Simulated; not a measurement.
# LiMg3 (Fm-3m): convergence test of the plane-wave cutoff, by script

The task is a convergence test of the plane-wave cutoff, for LiMg3 (Fm-3m).

Computed with an electronic-structure code, driven from Python. Level of theory: DFT LDA, plane waves, PAW.

## 1. The system

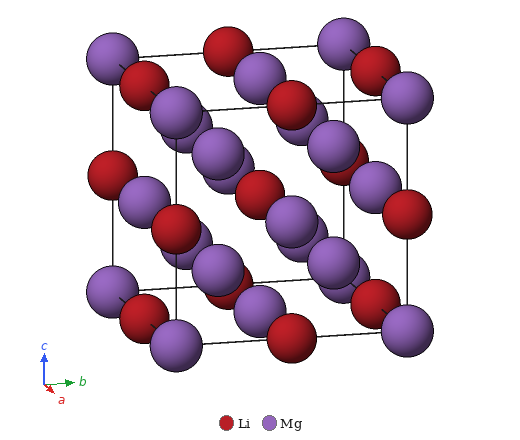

The starting structure, viewed slightly off an axis; lithium red, magnesium purple. The cell is the conventional one. Atoms on cell faces are repeated.

The script holds or builds the structure itself.

## 2. The code

Contents of ecut_limg3.py:

```python
'''Convergence of LiMg3 with the plane-wave cutoff.'''

import warnings

import dft
import matplotlib.pyplot as plt
import numpy as np

warnings.simplefilter('ignore', dft.DeckWarning)

vectors = np.array([
    [0.0, 3.48369, 3.48369],
    [3.48369, 0.0, 3.48369],
    [3.48369, 3.48369, 0.0],
])
limg3 = (
    dft.Lattice.of(vectors)
    .atom('Li', [0.5, 0.5, 0.5])
    .atom('Mg', [0.0, 0.0, 0.0])
    .atom('Mg', [0.25, 0.25, 0.25])
    .atom('Mg', [0.75, 0.75, 0.75])
)

setup = limg3.calculation()
setup = setup.functional('LDA')
setup = setup.kpoints(spacing=0.32)
setup = setup.occupations(dft.OccupationsMethod.FERMI_DIRAC, width=0.05)
setup = setup.band_table()

rows = []
for value in [300, 400, 500, 600, 700, 800]:
    data = setup.basis(value).run(threads=1, pin='off').report
    rows.append((value, data['free_energy_ev'] / len(data['lattice']['sites']), data['n_iterations'], data['gap_by_band_count_ev'], data['n_pw']))

print(' cutoff (eV)   F/atom (eV)    iterations  gap by band count (eV)   plane waves')
for row in rows:
    print(f'{str(row[0]):>12s}  {row[1]:12.5f}  {row[2]:12d}  {row[3]:22.3f}  {row[4]:12d}')

# differences from the last row
for row in rows[:-1]:
    shift = 1000 * (row[1] - rows[-1][1])
    print(f'{row[0]}: {shift:+.2f} meV/atom' + ('  (within 5 meV)' if abs(shift) < 5 else ''))
plt.figure(figsize=(4.5, 3))
plt.plot([str(row[0]) for row in rows], [1000 * (row[1] - rows[-1][1]) for row in rows], 'o-')
plt.xlabel('cutoff (eV)')
plt.ylabel('F - F(last) (meV/atom)')
plt.tight_layout()
plt.savefig('ecut.png', dpi=100)
```

## 3. The run

Started as:

```console
python ecut_limg3.py
```

Output:

```text
 cutoff (eV)   F/atom (eV)    iterations  gap by band count (eV)   plane waves
         300   -1476.62849             6                  -3.187           965
         400   -1476.64409             6                  -3.187          1471
         500   -1476.64423             6                  -3.187          2109
         600   -1476.64427             6                  -3.187          2741
         700   -1476.64431             6                  -3.187          3527
         800   -1476.64433             6                  -3.187          4285
300: +15.85 meV/atom
400: +0.24 meV/atom  (within 5 meV)
500: +0.11 meV/atom  (within 5 meV)
600: +0.06 meV/atom  (within 5 meV)
700: +0.03 meV/atom  (within 5 meV)
```

Run time: 4.4 s. Hardware: 1 thread, shared host.

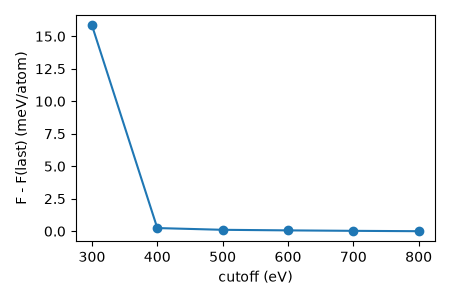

ecut.png, as the script drew it.

## 4. The runs side by side

The 6 runs, in the order started:

| run | cutoff (eV) | energy from run 6 (meV/atom) | SCF cycles | CPU time (s) |
| --- | --- | --- | --- | --- |
| 1 | 300 | 15.85 | 6 | 0.28 |
| 2 | 400 | 0.24 | 6 | 0.37 |
| 3 | 500 | 0.11 | 6 | 0.45 |
| 4 | 600 | 0.06 | 6 | 0.59 |
| 5 | 700 | 0.03 | 6 | 0.69 |
| 6 | 800 | 0.00 | 6 | 0.82 |

Energies are free energies F = E - TS of the smeared occupations. 

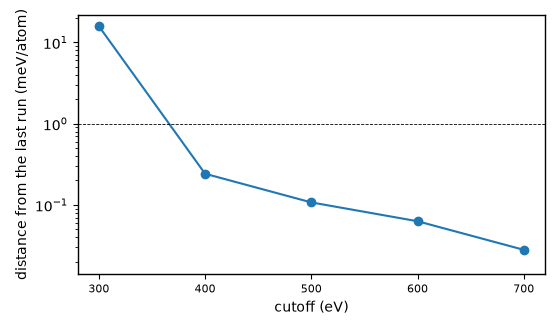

How far each run lies from the last one; the dashed line marks 1 meV/atom.

## 5. Summary of results

```
                              quantity           value
                         runs compared               6
       last run but one, from the last  +0.03 meV/atom
within 5 meV/atom of the last run from             400
```

Run 1 has a cutoff far under the recommended one, so what rests on it isn't a property of the system. From 400 eV on it stays within 5 meV an atom of the value at 800 eV; the first row (300 eV) is off by 15.8 meV and the last but one by 0.03 meV. The energy falls steadily, as expected when plane waves are added. Caveats:
- For a metal this k-point mesh is coarse: on a finer one energies can move by several to tens of meV an atom and pressures by half a GPa or more, differences at one mesh by less.
- The structure comes from a database of computed cells and needn't be a stable or known phase.
- Shifts are counted from the last row, which is itself no proven limit.
- The script silences the program's warnings, which a real study should read.
